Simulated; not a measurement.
# From LDA to G0W0: CaTiO3 (I4/mcm), part 2 of 2

Aim: the quasiparticle gap of CaTiO3 (I4/mcm), starting from LDA.

LDA, then G0W0 on it, plane waves, PAW. Known limits of the many-body steps: finite bands, screening cutoff and k mesh; no spin-orbit coupling in G0W0.

So far. Step 2 (Bands along the symmetry lines): Over mesh and path the gap is 1.864 eV, from k = (0.000, 0.000, 0.100) to k = Γ. The least direct gap found is 1.868 eV, at k = Γ. On the 6×6×6 mesh alone the same run gives 1.868 eV, so that mesh misses an edge of LDA: 1.868 − 1.864 = +0.004 eV.

In doubt: masses and optical values from hybrid runs of this build are listed as unsure (in some of the runs), which bears on the screening that GW takes from such a start.

## (3) G0W0 on the 4×4×4 mesh

G0W0 replaces the xc potential by a self-energy built once from the orbitals of the start. Levels are corrected in the window of bands that the input names, at points of the mesh.

This step: G0W0 on LDA, plane waves, PAW.

Contents of input.yaml:

```yaml
crystal:
  lattice:
    - [-2.7492, 2.7492, 3.8914]
    - [2.7492, -2.7492, 3.8914]
    - [2.7492, 2.7492, -3.8914]
  atoms:
    - { symbol: Ca, position: [0.75, 0.25, 0.5] }
    - { symbol: Ca, position: [0.25, 0.75, 0.5] }
    - { symbol: Ti, position: [0.0, 0.0, 0.0] }
    - { symbol: Ti, position: [0.5, 0.5, 0.0] }
    - { symbol: O, position: [0.25, 0.25, 0.0] }
    - { symbol: O, position: [0.75, 0.75, 0.0] }
    - { symbol: O, position: [0.7284, 0.2284, 0.9568] }
    - { symbol: O, position: [0.2284, 0.2716, 0.5] }
    - { symbol: O, position: [0.2716, 0.7716, 0.0432] }
    - { symbol: O, position: [0.7716, 0.7284, 0.5] }
kpoints:
  mp_grid: { grid: [4, 4, 4] }
hamiltonian:
  xc: lda
  pseudopotentials: { kind: paw, source: dft }
scf:
  occupations: { method: fixed }
gw:
  n_empty_bands: 1978
  ecut_chi: 380
  qp_bands: [v3, c3]
  qp_kpoints: band_edges
  screening: { model: contour_deformation }
```

The run is started by

```
> dft run input.yaml --threads 4 --pin off --max-ram 138240MiB --backend cuda --events-out ev --progress --plain --runs-dir out --devices 1 --max-vram 26GiB
```

Numbers of over 12 decimals in the logs are rounded to 6 here.

The log of the run:

```text
GPUs: using 1 of 1 available (devices: 1).
[...]
GPU FFT provider: cuFFT
GPU libraries: cuBLAS 13.8.2, cuFFT 12.4.0, cuSOLVER 12.3.4
Crystal: 10 atoms, lattice volume = 117.646 Å³
Basis set: ecut = 930 eV, 7631 PW (Γ)
Bands: 50, of which v1, the nominal top of the filled ones, is band 40 counted from 1 (39 counted from 0)
Symmetry: 16 space group operations
[...]
k-points: 13 of 64
[...]
GPU buffer pool allocated for 262144 grid points (all kernels)
[...]
SCF iter   1: F=—  HF=-11798.722981 eV  |F-HF|=—  |Δ(HF+E_count)|=         —  Δρ=8.84e-2  dr2=1.28e1  ethr=3.10e-3  ⟨swp⟩=7.2  Hψ=2688  notcnv=0  defer=78
[...]
SCF iter  10: F=-11794.691598 eV  HF=-11794.691598 eV  |F-HF|=8.48e-9  |Δ(HF+E_count)|=   6.77e-7  Δρ=5.38e-6  dr2=3.43e-8  ethr=1.25e-10  ⟨swp⟩=15.8  Hψ=3733  notcnv=0
SCF 1 converged in 10 iterations: F = -11794.691598 eV  dr2 = 3.43e-8
[...]
NSCF: frozen V_eff on 13 k-points
the band table was solved once the SCF had ended and its energy, with any forces and stress, was formed, with the checks that follow a solve (2466 applications of the Hamiltonian). They found nothing against the state; the energy, forces and stress were not computed again (output.eigenvalues in the input reference)
[...]
G₀W₀ screening: q 1/13
[... further progress lines ...]
[...]
SCF converged after 10 iterations
Free energy (F): -11794.691598 eV
[...]
Internal energy: -11794.691598 eV  (E = F + TS)
E sigma→0 (E₀):  -11794.691598 eV
Fermi energy:    8.549372 eV
[...]
--- Band table (eV; the first three rows and the last of 13) ---
  k-point 0: bands = [... 36 lower, 8.1424, 8.4248, 8.5494, 8.5494, 10.4062, 10.4062, 10.4122, 12.6660, ... 6 higher]
  k-point 1: bands = [... 36 lower, 7.8795, 7.9320, 7.9379, 8.5346, 10.4750, 11.4499, 11.4738, 12.5111, ... 6 higher]
  k-point 2: bands = [... 36 lower, 6.8610, 7.8437, 7.8576, 8.4969, 10.5566, 12.2832, 12.2962, 12.3013, ... 6 higher]
  k-point 12: bands = [... 36 lower, 6.8476, 7.8884, 7.8884, 8.4352, 10.5858, 12.2527, 12.2527, 12.4461, ... 6 higher]
--- G₀W₀: contour deformation, 7 samples at zero and on the imaginary axis and 1 off it, 64 q-points, 1978 empty bands' worth ---
  eigenvalues of the whole cell's RPA ε∞ on this k-mesh (on a slab, of 1 + 4πα/V) = 6.3863, 6.3863, 6.4224; static W/v taken at q = 0 is 0.156291
  bands read: the sum over 2018 bands ends inside a degenerate multiplet in 1 slot, whose members it reads at an even weight; the widest, k=12: bands 2018 to 2019 (counted from 1) at 1/2 each
  gw.qp_kpoints: band_edges: 12 of 13 stored k-points solved, in 1 pass; an edge of the gap read off the rows below is read off those points alone
    valence top: of the k-points left out ik 6 came nearest to being solved in a further pass, in band 40 (counted from 1, as in the quasiparticle table): it holds the edge there only if its correction is more favourable than any solved in that band by at least 0.501 eV; those differ by 0.026 eV
    conduction bottom: of the k-points left out ik 6 came nearest to being solved in a further pass, in band 41 (counted from 1, as in the quasiparticle table): it holds the edge there only if its correction is more favourable than any solved in that band by at least 0.948 eV; those differ by 0.100 eV
    ik  band        ε_KS         Σx   Σc(E_QP)       V_xc       Z   E_QP_lin       E_QP  E_QP is
     0    38      8.4248   -25.5258     4.0121   -20.8145  0.7074     7.7146     7.7257  root
     0    39      8.5494   -25.7258     3.9517   -21.0788  0.7081     7.8435     7.8541  root
     0    40      8.5494   -25.7258     3.9517   -21.0788  0.7081     7.8435     7.8541  root
     0    41     10.4062   -12.7397    -6.8578   -20.7085  0.7329    11.5423    11.5172  root
     0    42     10.4062   -12.7397    -6.8578   -20.7085  0.7329    11.5423    11.5172  root
     0    43     10.4122   -12.6098    -6.9568   -20.6965  0.7330    11.5685    11.5421  root
     1    38      7.9320   -26.0394     3.9077   -21.3984  0.7156     7.1870     7.1988  root
     1    39      7.9379   -25.9910     3.8877   -21.3731  0.7156     7.1961     7.2077  root
     1    40      8.5346   -25.7849     4.0276   -21.0521  0.7076     7.8184     7.8295  root
     1    41     10.4750   -12.7733    -7.0489   -20.9502  0.7301    11.6299    11.6031  root
     1    42     11.4499   -14.1462    -6.9561   -22.1129  0.7092    12.4855    12.4604  root
     1    43     11.4738   -14.1991    -6.9663   -22.1742  0.7082    12.5077    12.4826  root
     2    38      7.8437   -26.0029     3.9739   -21.2899  0.7147     7.0924     7.1047  root
     2    39      7.8576   -25.9789     3.9595   -21.2814  0.7148     7.1075     7.1197  root
     2    40      8.4969   -25.6898     4.0278   -20.9620  0.7074     7.7861     7.7971  root
     2    41     10.5566   -12.9435    -7.2068   -21.2848  0.7264    11.7193    11.6912  root
     2    42     12.2832   -14.8048    -7.7154   -23.5451  0.6860    13.3412    13.3081  root
     2    43     12.2962   -14.8085    -7.6089   -23.4089  0.6842    13.3192    13.2878  root
     3    38      8.1721   -25.3150     4.0429   -20.5710  0.7061     7.4594     7.4711  root
     3    39      8.1750   -25.2619     4.0391   -20.5259  0.7056     7.4666     7.4782  root
     3    40      8.3562   -25.6142     4.0545   -20.8504  0.7062     7.6354     7.6470  root
     3    41     10.9248   -13.1799    -7.0027   -21.2611  0.7228    12.0294    12.0033  root
     3    42     11.0170   -13.4226    -6.9038   -21.3822  0.7206    12.0979    12.0729  root
     3    43     11.0328   -13.4756    -6.9116   -21.4421  0.7198    12.1127    12.0876  root
     4    38      7.4449   -24.3726     4.0785   -19.6199  0.6979     6.7578     6.7707  root
     4    39      7.6002   -25.3686     3.9170   -20.7748  0.7070     6.9122     6.9235  root
     4    40      8.2716   -25.4692     4.0661   -20.6984  0.7055     7.5553     7.5670  root
     4    41     11.0806   -13.5809    -7.1300   -21.7795  0.7163    12.1759    12.1492  root
     4    42     12.0852   -14.1527    -7.5665   -22.7435  0.6931    13.1407    13.1095  root
     4    43     12.1016   -14.1770    -7.5222   -22.7234  0.6933    13.1570    13.1258  root
     5    38      7.6970   -24.9600     4.0632   -20.2123  0.7018     7.0003     7.0125  root
     5    39      7.9666   -25.2989     4.1407   -20.4434  0.7021     7.2391     7.2518  root
     5    40      7.9666   -25.2989     4.1407   -20.4434  0.7021     7.2391     7.2518  root
     5    41     11.8478   -13.5510    -7.6785   -22.2858  0.7003    12.9363    12.9042  root
     5    42     11.8478   -13.5510    -7.6785   -22.2858  0.7003    12.9363    12.9042  root
     5    43     11.9145   -13.5362    -7.5666   -22.1635  0.7008    13.0075    12.9752  root
     7    38      7.2556   -25.6755     3.8652   -21.0891  0.7141     6.5219     6.5344  root
     7    39      7.9130   -24.9072     4.0414   -20.1769  0.7029     7.2121     7.2241  root
     7    40      7.9130   -24.9072     4.0414   -20.1769  0.7029     7.2121     7.2241  root
     7    41     11.5428   -14.1668    -7.2622   -22.4637  0.7044    12.6053    12.5775  root
[...]
11    38      7.2804   -25.6548     3.8630   -21.0742  0.7138     6.5505     6.5629  root
    11    39      7.9160   -24.9711     4.0571   -20.2226  0.7027     7.2127     7.2247  root
    11    40      7.9232   -24.9197     4.0377   -20.1934  0.7030     7.2228     7.2347  root
    11    41     11.5132   -14.1652    -7.2347   -22.4342  0.7052    12.5750    12.5475  root
    11    42     11.5485   -14.2123    -7.2484   -22.4914  0.7040    12.6068    12.5793  root
    11    43     12.2661   -14.3432    -7.6665   -23.0290  0.6876    13.3182    13.2854  root
    12    38      7.8884   -25.9577     3.9595   -21.2635  0.7144     7.1417     7.1538  root
    12    39      7.8884   -25.9577     3.9595   -21.2635  0.7144     7.1417     7.1538  root
    12    40      8.4352   -25.6558     4.0548   -20.8971  0.7066     7.7201     7.7314  root
    12    41     10.5858   -12.9792    -7.2225   -21.3356  0.7256    11.7478    11.7197  root
    12    42     12.2527   -14.8210    -7.5850   -23.3959  0.6847    13.2733    13.2426  root
    12    43     12.2527   -14.8210    -7.5850   -23.3959  0.6847    13.2733    13.2426  root
```

Run time: 3.2 min. Hardware: 1 × NVIDIA H100 80GB HBM3 (shared by 3 runs) with 4 threads of AMD EPYC 7R13 (Zen 3), shared host; peak memory 12 GiB.

Numbers from this step:

| Item | Value |
| --- | --- |
| bands summed | 2018 |
| RPA ε∞ on this mesh (eigenvalues) | 6.386, 6.386, 6.422 |
| plane waves in the screening matrix | 1989 |
| q-points in the mesh | 64 |
| G0W0 gap over the corrected points | 3.663 eV |
| k of the valence top | 0, 0, 0 |
| k of the conduction bottom | 0, 0, 0 |
| starting gap on the mesh | 1.857 eV |
| Z at the valence top | 0.7081 |
| Z at the conduction bottom | 0.7329 |
| least direct G0W0 gap over the corrected points | 3.663 eV |

Over 12 of 13 irreducible mesh points the G0W0 gap is 3.663 eV, direct, at k = Γ. The LDA gap of this run on the mesh is 1.857 eV. The two states that bound the G0W0 gap lie that far apart at the start, so the correction of the gap is 3.663 − 1.857 = +1.806 eV. The start of this run differs from the step before in mesh (6×6×6 and 4×4×4), files (soft_1 PAW and hard PAW) and plane-wave cutoff (420 eV and 930 eV).

Labels follow the order of the start: v1 is the top filled band, c1 the lowest empty one; levels that stay degenerate share a row, the window can cut a multiplet, doubted levels are not marked in this list, bands outside the window were not corrected, and the list may be a part of the corrected levels. Levels before and after the correction, in eV, zero at the valence-band top of each column:

```
           conduction bottom  valence top
Kohn-Sham               1.86         0.00
     G0W0               3.66         0.00
```

```
             level  occupation  energy (eV)
Kohn-Sham     Γ v3           2       -0.125
Kohn-Sham  Γ v2-v1           2        0.000
Kohn-Sham  Γ c1-c2           0        1.857
Kohn-Sham     Γ c3           0        1.863
     G0W0     Γ v3           2       -0.128
     G0W0  Γ v2-v1           2        0.000
     G0W0  Γ c1-c2           0        3.663
     G0W0     Γ c3           0        3.688
```

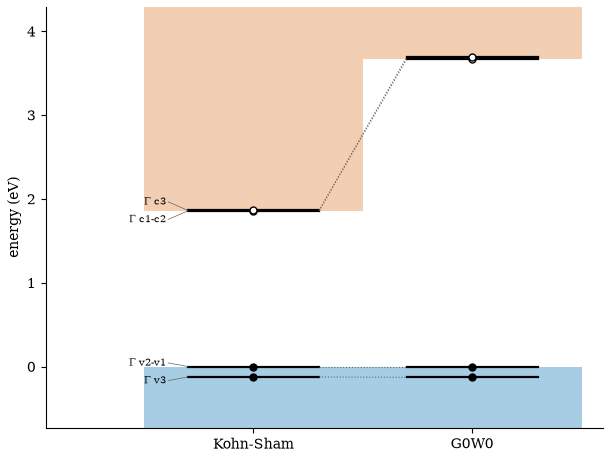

Levels before and after the correction. Shaded: valence and conduction bands. Filled marks are occupied levels, open marks empty ones.

The parts of the quasiparticle energy for the two states that bound the G0W0 gap, in eV on the run's own scale (QP = start + Σx + Σc − Vxc, with Σc at the quasiparticle energy):

```
             edge  k  band   start       Σx      Σc      Vxc      Z      QP
      valence top  Γ    39   8.549  −25.726   3.952  −21.079  0.708   7.854
conduction bottom  Γ    41  10.406  −12.740  −6.858  −20.709  0.733  11.517
```

## (4) Side by side

Each gap is the least one over the points named; times are wall times on shared hosts, not benchmarks. A G0W0 time includes the run's own self-consistent start. Rows marked * are further runs, not shown as steps, whose inputs differ from the G0W0 step on the same start in the columns given; solver thresholds can differ too.

```
    level   mesh       files, cutoff  bands summed, screening                            points  gap (eV)            valence top  conduction bottom  least direct gap (eV)     time
      LDA  6×6×6  soft_1 PAW, 420 eV                        -                     mesh and path     1.864  (0.000, 0.000, 0.100)                  Γ                  1.868    5.5 s
G0W0@LDA*  4×4×4    hard PAW, 930 eV              348, 110 eV  12 of 13 irreducible mesh points     3.539                      Γ                  Γ                  3.539     30 s
G0W0@LDA*  4×4×4    hard PAW, 930 eV              739, 190 eV  12 of 13 irreducible mesh points     3.592                      Γ                  Γ                  3.592     70 s
G0W0@LDA*  4×4×4    hard PAW, 930 eV             1225, 270 eV  12 of 13 irreducible mesh points     3.633                      Γ                  Γ                  3.633  2.2 min
 G0W0@LDA  4×4×4    hard PAW, 930 eV             2018, 380 eV  12 of 13 irreducible mesh points     3.663                      Γ                  Γ                  3.663  3.2 min
G0W0@LDA*  6×6×6    hard PAW, 930 eV              348, 110 eV  29 of 30 irreducible mesh points     3.547                      Γ                  Γ                  3.547  4.5 min
```

## (5) Summary of results

| Property | Result |
| --- | --- |
| LDA gap over mesh and path | 1.864 eV, from k = (0.000, 0.000, 0.100) to k = Γ |
| G0W0@LDA gap over 12 of 13 irreducible mesh points | 3.663 eV, direct, at k = Γ |
| estimated limit in bands and cutoff, on this mesh | 3.709 eV |
| GW settings | 4×4×4 mesh, 1978 empty bands, screening to 380 eV, hard PAW files |
| known limits | finite bands, screening cutoff and k mesh; no spin-orbit coupling in G0W0 |

Over 12 of 13 irreducible mesh points the G0W0 gap is 3.663 eV, direct, at k = Γ. The LDA gap of this run on the mesh is 1.857 eV. The two states that bound the G0W0 gap lie that far apart at the start, so the correction of the gap is 3.663 − 1.857 = +1.806 eV. The valence state moves by 7.854 − 8.549 = −0.695 eV and the conduction state by 11.517 − 10.406 = +1.111 eV, on the run's own scale; with 348 bands the edge states move by −0.113 and +1.569 eV, so the split between the edges depends on the bands and cutoff. Over mesh and path, LDA puts the valence top at k = (0.000, 0.000, 0.100), which is no corrected point. The start's gap on the mesh of the G0W0 run, 1.857 eV, is no wider than the 1.864 eV found there (the runs differ in mesh (6×6×6 and 4×4×4), files (soft_1 PAW and hard PAW) and plane-wave cutoff (420 eV and 930 eV)), so it is not shown that this mesh misses an edge. Levels at other points were not corrected, so a lower G0W0 gap elsewhere in the zone is not ruled out. From 348 bands and 110 eV to 2018 bands and 380 eV the gap moves by 3.663 − 3.539 = +0.124 eV (rung by rung 3.539, 3.592, 3.633, 3.663 eV); bands and screening cutoff rise together, so their parts are not told apart. A line in one over the bands through the two highest rungs gives 3.663 + (3.663 − 3.633) × 1225 / (2018 − 1225) = 3.709 eV, and through the pair below 3.633 + (3.633 − 3.592) × 739 / (1225 − 739) = 3.695 eV. The two agree within 0.03 eV and the same two states bound the gap in each rung, so 3.709 eV is taken as an estimate of the limit on this mesh. With the 6×6×6 mesh in place of the 4×4×4 mesh and all else as in the G0W0@LDA row with 348 bands, the gap differs by 3.547 − 3.539 = +0.008 eV, and that of the start by 1.860 − 1.857 = +0.003 eV. G0W0 on other starts in this series, not shown as steps and not all at these settings: 3.909 eV on HSE06 (4×4×4, hard PAW, 739 bands, 190 eV) and 4.177 eV on PBE0 (4×4×4, hard PAW, 739 bands, 190 eV). The G0W0 runs are scalar-relativistic. G0W0 is shown with one set of atomic data (hard PAW), so the error from the files is not known here.

[Paths, hosts, dates, memory and timing lines, banners, echoed tables and standing remarks are left out of the program output.]

[Logs are printed without paths, hosts, clocks, repeated set-up lines and the standing remarks that a program may print on its own settings, such as how far it seeks lower states.]

[Runs of the session that timed out or met a known fault of the program may be left out.]

[Cells called generated may have been cut or substituted from an entry of the Crystallography Open Database or the Materials Project.]

[Hosts, paths, dates, database ids (printed as entryN), source tags and the programs' standing remarks are cut or masked in the printed files.]

[Where an RPA ε∞ is given, it is that of the G0W0 mesh and is not shown converged in it. Names of k-points follow the symmetry that the program found, which can be lower than the space group named. Band edges on a path are those of the sampled points; other points can move an edge, and change direct to indirect where valleys lie close.]

[Hybrid gaps are those of their k-mesh and are not shown converged in it.]
